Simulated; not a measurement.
## Single-point calculation, with input and output: BF$_{4}$ (charge −1)

BF$_{4}$, charge −1, SMILES F[B-](F)(F)F, computed with RKS wB97M-V/def2-TZVPPD.

The geometry is a minimum found at another level. The geometry comes from this level: PBE0-D4/def2-TZVPD.

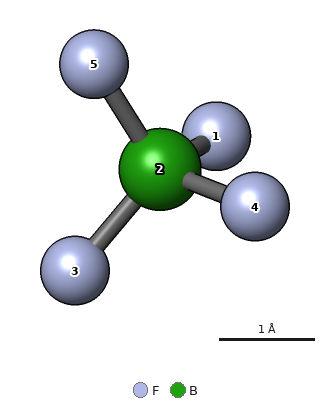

Figure 1. The structure (ball-and-stick view, seen at a tilt; atoms are numbered from 1 in the order of the input). Bond lengths as drawn: B–F 1.41 Å.

### Input file
```yaml
crystal:
  periodic: [false, false, false]
  atoms:
    - {symbol: F, position_ang: [-0.057100, -0.040188, 1.404040]}
    - {symbol: B, position_ang: [0.000017, 0.000013, 0.000056]}
    - {symbol: F, position_ang: [0.948896, -0.931038, -0.457245]}
    - {symbol: F, position_ang: [-1.262527, -0.319066, -0.529668]}
    - {symbol: F, position_ang: [0.370724, 1.290270, -0.417182]}
basis:
  gaussian: {orbitals: "def2-TZVPPD.json"}
total_charge: -1
hamiltonian: {xc: {name: wB97M-V}}
```

Hardware: 2 threads of Arm Neoverse V2, 23 GiB of memory available, shared host.

Launch command:
```bash
dft run in.yaml --threads 2 --pin off --events-out ev --progress --plain --max-ram 4352MiB
```

### Output
```
Functional definition: wB97M-V
  name "wB97M-V"
  cite "Mardirossian & Head-Gordon, J. Chem. Phys. 144, 214110 (2016) doi:10.1063/1.4952647"
  cite "Becke, J. Chem. Phys. 107, 8554 (1997) doi:10.1063/1.475007"
  cite "Vydrov & Van Voorhis, J. Chem. Phys. 133, 244103 (2010) doi:10.1063/1.3521275"
  # Of w^i u^j: cxij and so on, Table III.
  parameter omega = 0.3/bohr
  parameter cx = 0.15
  parameter cx01 = 1.007
  parameter cx10 = 0.259
  parameter css00 = 0.443
  parameter css04 = -1.437
  parameter css10 = -4.535
  parameter css20 = -3.390
  parameter css43 = 4.278
  parameter cos00 = 1.000
  parameter cos10 = 1.358
  parameter cos20 = 2.924
  parameter cos21 = -8.812
  parameter cos60 = -1.390
  parameter cos61 = 9.142
  parameter b = 6.0
  parameter c = 0.01
  gx(w, u) = 1 - cx + cx01*u + cx10*w
  gss(w, u) = css00 + css04*u^4 + css10*w + css20*w^2 + css43*w^4*u^3
  gos(w, u) = cos00 + cos10*w + (cos20 + cos21*u)*w^2 + (cos60 + cos61*u)*w^6
  exchange = spin_sum(e_x_unif_sr(omega)*gx(b97_w, b97_u_x)) + cx*exact_x_sr(omega) + exact_x_lr(omega)
  correlation = spin_sum(e_c_pw_mod_same_spin*gss(b97_w, b97_u_same))
      + integral(e_c_pw_mod_opposite_spin*gos(b97_w_opposite, b97_u_opposite)) + vv10(b, c)
953 factors; their error is unknown
269 factors; integrals over basis functions are off by at most 2.2e-5 eV
mean field evaluation 1: about -11553.6481 eV, gradient 2.5e1 eV
mean field evaluation 2: about -11554.3253 eV, gradient 2.2e1 eV
mean field evaluation 4: about -11554.8995 eV, gradient 9.1e-1 eV
mean field evaluation 8: about -11554.9230 eV, gradient 1.8e-3 eV
mean field -11554.92297715 eV, -424.6355872023 hartree, gradient 2.5e-5 eV, S^2 0.000000; 0 other end points of the search recorded, 0 dependent functions left out
reference -11554.92303837 eV, -424.6355894521 hartree; 21, 21 occupied and 176, 176 virtual orbitals, 953 factors
Total energy: -11554.92303837 eV, -424.6355894521 hartree
```

### Results in brief

```tsv
quantity	value
outcome	converged
total energy	−11554.9230 eV
SCF solution under orbital rotations	stable
wall time	9 s (CPU time 17 s)
peak memory	0.51 GiB
```
